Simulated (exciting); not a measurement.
# CaS (Oldhamite): the Ca K edge from the Bethe–Salpeter equation

Wanted: the near-edge spectrum and the bound core excitons at the Ca K edge of CaS (Oldhamite).

Program: exciting sodium. Level of theory: X-ray absorption, core-level Bethe-Salpeter equation, exchange and statically screened direct term, Tamm-Dancoff, all-electron LAPW+lo LDA. Results are calculated unless marked as measured.

The database entry behind the starting cell differs from later determinations by our own check (0.1 to 0.3 % short, probably kX units), so it need not match the best structure at ambient conditions.

## 1. The starting structure

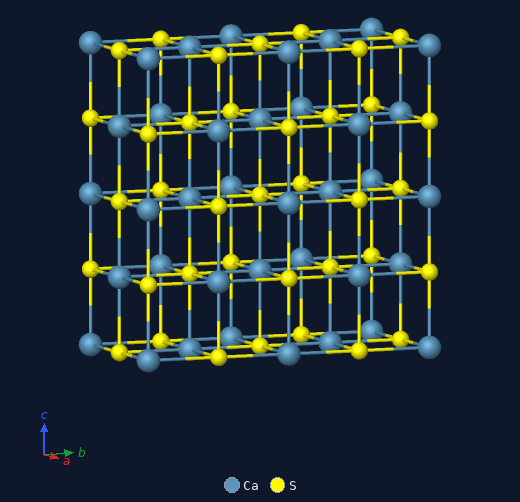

Start, viewed slightly off an axis; calcium blue, sulfur yellow. 1×2×2 cells are drawn. This picture shows the conventional cell, with its axes. Some periodic images of atoms are drawn too.

Coordinates:

```xyz
2
Lattice="0.0000 2.8430 2.8430 2.8430 0.0000 2.8430 2.8430 2.8430 0.0000" Properties=species:S:1:pos:R:3 pbc="T T T"
Ca    0.0000    0.0000    0.0000
S     2.8430    2.8430    2.8430
```

Differences between curves are given as r.m.s. difference over r.m.s. height.

## 2. The self-consistent potential

The species files are the program's own, with muffin-tin radii set in the input.

File input.xml:

```
<input>
  <title>CaS</title>
  <structure speciespath="." autormt="false" epslat="1.0e-5">
    <crystal>
      <basevect>0.0000000000 5.3724913713 5.3724913713</basevect>
      <basevect>5.3724913713 0.0000000000 5.3724913713</basevect>
      <basevect>5.3724913713 5.3724913713 0.0000000000</basevect>
    </crystal>
    <species speciesfile="Ca.xml" rmt="2.464">
      <atom coord="0.0000000000 0.0000000000 0.0000000000"/>
    </species>
    <species speciesfile="S.xml" rmt="2.300">
      <atom coord="0.5000000000 0.5000000000 0.5000000000"/>
    </species>
  </structure>
  <groundstate do="fromscratch" xctype="LDA_PW" ngridk="4 4 4" rgkmax="7" gmaxvr="14" nempty="8" swidth="0.001" maxscl="100" epsengy="1e-5"/>
</input>
```

Launch:

```
$ OMP_NUM_THREADS=1 mpirun -n 2 exciting
```

Numbers of over 12 decimals in the logs are rounded to 6 here.

What it wrote:

```text
EXCITING SODIUM started
********************************************************************************
* Ground-state run starting from atomic densities                              *
********************************************************************************
+ Starting initialization                                                      +
[... lattice and species ...]
 Spin treatment                             :    spin-unpolarised
 Number of Bravais lattice symmetries       :      48
[...]
+ Self-consistent loop stopped                                                 +
 STATE.OUT is written
********************************************************************************
* Groundstate module stopped                                                   *
********************************************************************************
 Total time spent (seconds)                 :         9.48
- CAUTION! Warnings have been written in file WARNING.OUT !                    -
| EXCITING SODIUM stopped                                                      =
[key lines of the parts left out:]
Total energy                               :     -1076.94605648
Fermi energy                               :         0.14705000
```

Wall time 10 s (2 MPI ranks of Arm Neoverse V1, shared host).

The warnings file holds hints only, no warning.

The mesh shows a gap of 2.14 eV. Core levels (Dirac, from the valence top):

| atom | level | energy (eV) |
| --- | --- | --- |
| Ca | 1s1/2 | -3929.5 |
| Ca | 2s1/2 | -404.9 |
| Ca | 2p1/2 | -328.8 |
| Ca | 2p3/2 | -325.1 |
| S | 1s1/2 | -2388.6 |
| S | 2s1/2 | -202.6 |
| S | 2p1/2 | -149.1 |
| S | 2p3/2 | -147.9 |

## 3. A richer basis for the empty states

Each species file gets more local orbitals, built from u and its energy derivative at 0.15 Ha and u at 0.9 Ha.

input.xml is that of step 2.

File SPECIES.xml, added lines:

```
<lo l="L">  <!-- L = 0, 1, 2 -->
  <wf matchingOrder="0" trialEnergy="0.1500" searchE="false"/>
  <wf matchingOrder="1" trialEnergy="0.1500" searchE="false"/>
  <wf matchingOrder="0" trialEnergy="0.9000" searchE="false"/>
</lo>
```

Launch:

```
$ OMP_NUM_THREADS=1 mpirun -n 2 exciting
```

What it wrote:

```text
EXCITING SODIUM started
********************************************************************************
* Ground-state run starting from atomic densities                              *
********************************************************************************
+ Starting initialization                                                      +
[... lattice and species ...]
 Spin treatment                             :    spin-unpolarised
 Number of Bravais lattice symmetries       :      48
[...]
+ Self-consistent loop stopped                                                 +
 STATE.OUT is written
********************************************************************************
* Groundstate module stopped                                                   *
********************************************************************************
 Total time spent (seconds)                 :        10.29
- CAUTION! Warnings have been written in file WARNING.OUT !                    -
| EXCITING SODIUM stopped                                                      =
[key lines of the parts left out:]
Total energy                               :     -1076.94647486
Fermi energy                               :         0.14725885
```

The job ended after 12 s (2 MPI ranks).

Against the first ground state the total energy moves by -6 meV an atom and the gap by 0.00 eV.

## 4. Screening, kernels and BSE for Ca atom 1

The absorber has 6 S at 2.84 Å (octahedral, site symmetry m-3m).

Changes to input.xml since step 3:

```diff
@@ -15,3 +15,20 @@
   </structure>
-  <groundstate do="fromscratch" xctype="LDA_PW" ngridk="4 4 4" rgkmax="7" gmaxvr="14" nempty="8" swidth="0.001" maxscl="100" epsengy="1e-5"/>
+  <groundstate do="skip" xctype="LDA_PW" ngridk="4 4 4" rgkmax="7" gmaxvr="14" nempty="8" swidth="0.001" maxscl="100" epsengy="1e-5"/>
+  <xs xstype="BSE" ngridk="5 5 5" ngridq="5 5 5" vkloff="0.097 0.273 0.493" rgkmax="7" nempty="27" gqmax="3" lmaxapwwf="5" lmaxemat="2" broad="0.01654" tevout="true">
+    <energywindow intv="144.042 145.659" points="439"/>
+    <screening screentype="full" nempty="45"/>
+    <BSE xas="true" xasspecies="1" xasatom="1" xasedge="K" bsetype="singlet" nstlxas="1 23"/>
+    <qpointset>
+      <qpoint>0 0 0</qpoint>
+    </qpointset>
+    <plan>
+      <doonly task="xsgeneigvec"/>
+      <doonly task="writepmatxs"/>
+      <doonly task="scrgeneigvec"/>
+      <doonly task="scrwritepmat"/>
+      <doonly task="screen"/>
+      <doonly task="scrcoulint"/>
+      <doonly task="exccoulint"/>
+    </plan>
+  </xs>
 </input>
```

File input.xml for the last start (plan only):

```
  <plan>
    <doonly task="bse"/>
  </plan>
```

Launch:

```
$ OMP_NUM_THREADS=1 mpirun -n 2 exciting
$ OMP_NUM_THREADS=2 exciting
```

What it wrote:

```text
| EXCITING SODIUM started for task xsgeneigvec ( 301)                          =
One-shot GS runs for BSE calculations
One-shot GS runs for k+qmt/2 grids
Info(xsgeneigvec): Generating eigenvectors for Q-point      1
Info(xsgeneigvec): Generation of eigenvectors finished
| EXCITING SODIUM started for task writepmatxs ( 320)                          =
Info(writepmatxs): Momentum matrix elements finished
| EXCITING SODIUM started for task scrgeneigvec ( 401)                         =
One-shot GS runs for BSE calculations
One-shot GS runs for k+qmt/2 grids
[...]
Info(setup_bse_block): Setting up RR part of hamiltonian
Info(setup_bse_block): Singlet spin state
Info(bse): Diagonalizing RR Hamiltonian (TDA)
Info(bse): Invoking Lapack routine ZHEEVR
      5750 eigen solutions found in the interval:
         i1=       1 i2=    5750
Info(bse): Writing excition energies and oscillator strengths to text file.
Info(makespectrum_dist): Making spectrum using formula for coupling with time reversed AR basis.
Info(makespectrum_dist): Using formalism for vanishing momentum transfer.
Info(writederived): Writing quantities derived from the macroscopic dielectric function.
Info(bselauncher): Spectrum finished for iqmt=  1
Info(bselauncher): All done for BSE type singlet
```

Run time: 34 min. Hardware: 2 MPI ranks.

Wall time by task: xsgeneigvec 3.9 s, writepmatxs 15 s, scrgeneigvec 3.4 s, scrwritepmat 2.1 s, screen 1.7 min, scrcoulint 13 min, exccoulint 16 min, bse 2.7 min.

The Ca K spectrum of Ca atom 1 (energy from the Kohn–Sham onset, core level to the lowest empty state found on the meshes used, 3931.59 eV; the ground-state mesh sets it, and the shifted mesh has its lowest transition 0.08 eV above it; Im ε scaled to the maximum of the singlet run; cut below the end of the band set):

| E (eV) | Im ε |
| --- | --- |
| -2.0 | 0.03 |
| -1.0 | 0.04 |
| 0.0 | 0.07 |
| 1.0 | 0.18 |
| 2.0 | 0.46 |
| 3.0 | 0.78 |
| 4.0 | 0.88 |
| 5.0 | 0.83 |
| 6.0 | 0.97 |
| 7.0 | 0.88 |
| 8.0 | 0.69 |
| 9.0 | 0.46 |
| 10.0 | 0.49 |
| 11.0 | 0.54 |
| 12.0 | 0.48 |
| 13.0 | 0.50 |
| 14.0 | 0.50 |
| 15.0 | 0.60 |
| 16.0 | 0.50 |
| 17.0 | 0.37 |
| 18.0 | 0.41 |
| 19.0 | 0.55 |
| 20.0 | 0.67 |
| 21.0 | 0.45 |

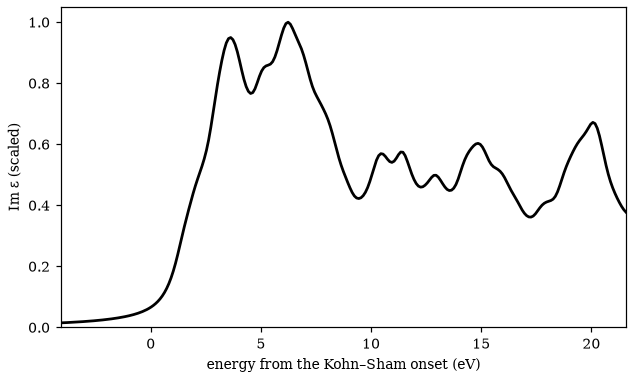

The Ca K edge of Ca atom 1.

Maxima (height): 3.6 eV (0.95), 6.2 eV (1.00), 10.4 eV (0.57), 11.3 eV (0.57), 13.0 eV (0.50), 14.9 eV (0.60) and 20.1 eV (0.67).

The Hamiltonian has 5750 rows. The lowest groups of eigenvalues and the brightest ones, on the scale above (the program counts from the shifted mesh's onset, 0.08 eV higher). Core spinors bring spin-forbidden partners, so dark means forbidden by spin or by symmetry, and the shifted mesh splits states that symmetry would keep together:

| energy (eV) | states within 10 meV | relative strength |
| --- | --- | --- |
| -3.737 | 6 | dark |
| -2.939 | 2 | 2.1e-4 |
| -2.919 | 2 | dark |
| -0.267 | 2 | dark |
| -0.027 | 4 | 1.6e-4 |
| 0.051 | 2 | dark |
| 1.160 | 4 | 0.067 |
| 5.070 | 4 | 0.56 |
| 5.993 | 4 | 1.00 |
| 6.089 | 4 | 0.77 |
| 6.139 | 2 | 0.65 |
| 11.371 | 4 | 0.82 |
| 12.894 | 4 | 0.61 |
| 19.377 | 4 | 0.55 |

## 5. Independent particles

Changes to input.xml since step 4:

```diff
@@ -19,3 +19,3 @@
     <screening screentype="full" nempty="45"/>
-    <BSE xas="true" xasspecies="1" xasatom="1" xasedge="K" bsetype="singlet" nstlxas="1 23"/>
+    <BSE xas="true" xasspecies="1" xasatom="1" xasedge="K" bsetype="IP" nstlxas="1 23"/>
     <qpointset>
@@ -24,9 +24,3 @@
     <plan>
-      <doonly task="xsgeneigvec"/>
-      <doonly task="writepmatxs"/>
-      <doonly task="scrgeneigvec"/>
-      <doonly task="scrwritepmat"/>
-      <doonly task="screen"/>
-      <doonly task="scrcoulint"/>
-      <doonly task="exccoulint"/>
+      <doonly task="bse"/>
     </plan>
```

Launch:

```
$ OMP_NUM_THREADS=2 exciting
```

What it wrote:

```text
| EXCITING SODIUM started for task bse ( 445)                                  =
Info(bselauncher): Init time:    0.578224
Info(bselauncher): Setting up and diagonalizing BSE Hamiltonian.
Info(bselauncher): Using momentum transfer vectors from list :   1 to  1
Info(bselauncher): Distributing qmt-points over   1 processes.
Info(bselauncher): BSE type: IP
Info(bselauncher): Momentum transfer list index: iqmt=  1
Info(bselauncher): Momentum transfer: vqmtl=   0.000   0.000   0.000
Info(bse): Inspecting occupations...
Info(setranges_modxs): Number of non-reduced k-points:      125
[...]
highest unoccupied state:  31
  Opening gap with a scissor of:      0.000/H      0.000/eV
Info(select_transitions): Number of participating transitions:    5750
Info(bse): Selecting transitions...
Info(bse):bsegap (eV):  3931.673156
Info(bse): IP requested, nothing much to do
Info(bse): Writing excition energies and oscillator strengths to text file.
Info(makespectrum_dist): Making spectrum using formula for coupling with time reversed AR basis.
Info(makespectrum_dist): Using formalism for vanishing momentum transfer.
Info(writederived): Writing quantities derived from the macroscopic dielectric function.
Info(bselauncher): Spectrum finished for iqmt=  1
Info(bselauncher): All done for BSE type IP
```

Elapsed: 1.5 s, on 2 threads.

Maxima (height): 8.5 eV (0.86), 12.1 eV (0.60), 13.6 eV (0.54), 16.4 eV (0.68) and 21.0 eV (0.92); 1 lower ones aren't listed. Against the singlet run the r.m.s. difference is 46 %. The highest maximum lies at 21.0 eV (0.92), against 6.2 eV (1.00).

## 6. Exchange alone

Changes to input.xml since step 5:

```diff
@@ -19,3 +19,3 @@
     <screening screentype="full" nempty="45"/>
-    <BSE xas="true" xasspecies="1" xasatom="1" xasedge="K" bsetype="IP" nstlxas="1 23"/>
+    <BSE xas="true" xasspecies="1" xasatom="1" xasedge="K" bsetype="RPA" nstlxas="1 23"/>
     <qpointset>
```

Launch:

```
$ OMP_NUM_THREADS=2 exciting
```

What it wrote:

```text
| EXCITING SODIUM started for task bse ( 445)                                  =
Info(bselauncher): Init time:    0.580216
Info(bselauncher): Setting up and diagonalizing BSE Hamiltonian.
Info(bselauncher): Using momentum transfer vectors from list :   1 to  1
Info(bselauncher): Distributing qmt-points over   1 processes.
Info(bselauncher): BSE type: RPA
Info(bselauncher): Momentum transfer list index: iqmt=  1
Info(bselauncher): Momentum transfer: vqmtl=   0.000   0.000   0.000
Info(bse): Inspecting occupations...
Info(setranges_modxs): Number of non-reduced k-points:      125
[...]
Info(setup_bse_block): Setting up RR part of hamiltonian
Info(setup_bse_block): Using RPA approximation
Info(bse): Diagonalizing RR Hamiltonian (TDA)
Info(bse): Invoking Lapack routine ZHEEVR
      5750 eigen solutions found in the interval:
         i1=       1 i2=    5750
Info(bse): Writing excition energies and oscillator strengths to text file.
Info(makespectrum_dist): Making spectrum using formula for coupling with time reversed AR basis.
Info(makespectrum_dist): Using formalism for vanishing momentum transfer.
Info(writederived): Writing quantities derived from the macroscopic dielectric function.
Info(bselauncher): Spectrum finished for iqmt=  1
Info(bselauncher): All done for BSE type RPA
```

Wall time 2.8 min (2 threads).

Maxima (height): 8.5 eV (0.86), 12.1 eV (0.60), 13.6 eV (0.54), 16.4 eV (0.68) and 21.0 eV (0.92); 1 lower ones aren't listed. The spectrum is that of the independent-particle run within 1 %.

## 7. Direct term alone

Changes to input.xml since step 6:

```diff
@@ -19,3 +19,3 @@
     <screening screentype="full" nempty="45"/>
-    <BSE xas="true" xasspecies="1" xasatom="1" xasedge="K" bsetype="RPA" nstlxas="1 23"/>
+    <BSE xas="true" xasspecies="1" xasatom="1" xasedge="K" bsetype="triplet" nstlxas="1 23"/>
     <qpointset>
```

Launch:

```
$ OMP_NUM_THREADS=2 exciting
```

What it wrote:

```text
| EXCITING SODIUM started for task bse ( 445)                                  =
Info(bselauncher): Init time:    0.578965
Info(bselauncher): Setting up and diagonalizing BSE Hamiltonian.
Info(bselauncher): Using momentum transfer vectors from list :   1 to  1
Info(bselauncher): Distributing qmt-points over   1 processes.
Info(bselauncher): BSE type: triplet
Info(bselauncher): Momentum transfer list index: iqmt=  1
Info(bselauncher): Momentum transfer: vqmtl=   0.000   0.000   0.000
Info(bse): Inspecting occupations...
[...]
Info(setup_bse_block): Setting up RR part of hamiltonian
Info(setup_bse_block): Triplet spin state
Info(bse): Diagonalizing RR Hamiltonian (TDA)
Info(bse): Invoking Lapack routine ZHEEVR
      5750 eigen solutions found in the interval:
         i1=       1 i2=    5750
Info(bse): Writing excition energies and oscillator strengths to text file.
Info(makespectrum_dist): Making spectrum using formula for coupling with time reversed AR basis.
Info(makespectrum_dist): Using formalism for vanishing momentum transfer.
Info(writederived): Writing quantities derived from the macroscopic dielectric function.
Info(bselauncher): Spectrum finished for iqmt=  1
Info(bselauncher): All done for BSE type triplet
```

Elapsed: 2.8 min, on 2 threads.

Maxima (height): 3.6 eV (0.95), 6.2 eV (1.00), 11.3 eV (0.57), 14.9 eV (0.60) and 20.1 eV (0.67); 2 lower ones aren't listed. The spectrum is that of the singlet run within 1 %.

## 8. From independent particles to the full kernel

| level | curve passes 0.15 (eV) | highest maximum (eV) | its height |
| --- | --- | --- | --- |
| IP | 2.6 | 21.0 | 0.92 |
| RPA | 2.6 | 21.0 | 0.92 |
| direct only | 0.9 | 6.2 | 1.00 |
| singlet | 0.9 | 6.2 | 1.00 |

| E (eV) | IP | RPA | direct only | singlet |
| --- | --- | --- | --- | --- |
| -2.0 | 0.01 | 0.01 | 0.03 | 0.03 |
| -1.0 | 0.02 | 0.02 | 0.04 | 0.04 |
| 0.0 | 0.02 | 0.02 | 0.07 | 0.07 |
| 1.0 | 0.04 | 0.04 | 0.18 | 0.18 |
| 2.0 | 0.10 | 0.10 | 0.46 | 0.46 |
| 3.0 | 0.18 | 0.18 | 0.78 | 0.78 |
| 4.0 | 0.35 | 0.35 | 0.88 | 0.88 |
| 5.0 | 0.42 | 0.42 | 0.83 | 0.83 |
| 6.0 | 0.47 | 0.47 | 0.97 | 0.97 |
| 7.0 | 0.62 | 0.62 | 0.88 | 0.88 |
| 8.0 | 0.79 | 0.79 | 0.69 | 0.69 |
| 9.0 | 0.79 | 0.79 | 0.46 | 0.46 |
| 10.0 | 0.48 | 0.48 | 0.49 | 0.49 |
| 11.0 | 0.51 | 0.51 | 0.54 | 0.54 |
| 12.0 | 0.59 | 0.59 | 0.48 | 0.48 |
| 13.0 | 0.50 | 0.50 | 0.50 | 0.50 |
| 14.0 | 0.50 | 0.50 | 0.50 | 0.50 |
| 15.0 | 0.56 | 0.56 | 0.60 | 0.60 |
| 16.0 | 0.67 | 0.67 | 0.50 | 0.50 |
| 17.0 | 0.59 | 0.59 | 0.37 | 0.37 |
| 18.0 | 0.43 | 0.43 | 0.41 | 0.41 |
| 19.0 | 0.46 | 0.46 | 0.55 | 0.55 |
| 20.0 | 0.63 | 0.63 | 0.67 | 0.67 |
| 21.0 | 0.92 | 0.92 | 0.45 | 0.45 |

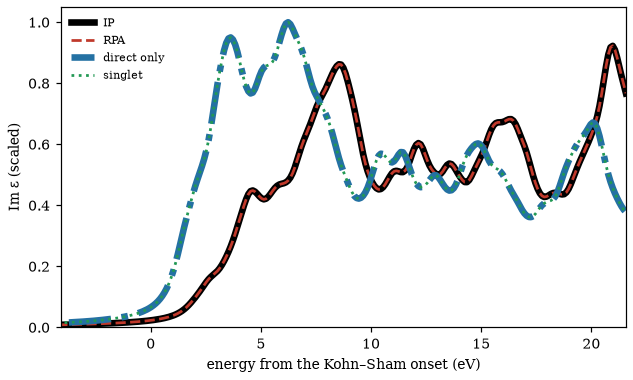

The spectrum at each level.

## 9. Outcome

```
absorber and edge   : Ca K, atom 1
surroundings        : 6 S at 2.84 Å (octahedral, site symmetry m-3m)
first bright state  : 1.16 eV from the Kohn–Sham onset, on this mesh
highest maximum     : 6.2 eV
cost of the BSE run : 34 min on 2 MPI ranks of Arm Neoverse V1, shared host; the last task ran on as many threads
```

What this shows: Is a core exciton bound? No bright one: the first bright state (over 5 % of the brightest) lies at 1.16 eV from the Kohn–Sham onset and at 1.08 eV from the lowest bare transition of its own mesh; weaker or dark states reach down to -3.74 eV. Exchange alone changes the independent-particle spectrum by 0.0 % r.m.s. Leaving exchange out of the full kernel changes the spectrum by 0.0 % r.m.s. A mesh of 125 points doesn't converge binding energies. Exchange and the short-range direct term aren't converged in the kernel cutoff. The zero comes from the unshifted 4×4×4 ground-state mesh; it is exact only where the band minimum lies on that mesh. The Kohn–Sham onset, 3932 eV, is no photon energy (tabulated edge of the element: 4038.5 eV): the scale needs a rigid shift. Bands and screening come from semilocal DFT, whose small gap overscreens. Quadrupole transitions, which feed the pre-edge, are left out. Vibrations and energy-dependent lifetimes are left out. The structure is a published determination, not relaxed.

[Banner, clock and machine lines of the logs are left out without a mark of their own.]

[Logs are printed without paths, hosts, clocks, repeated set-up lines and the standing remarks that a program may print on its own settings, such as how far it seeks lower states.]

[Hosts, paths, dates, database ids (printed as entryN), source tags and the programs' standing remarks are cut or masked in the printed files.]
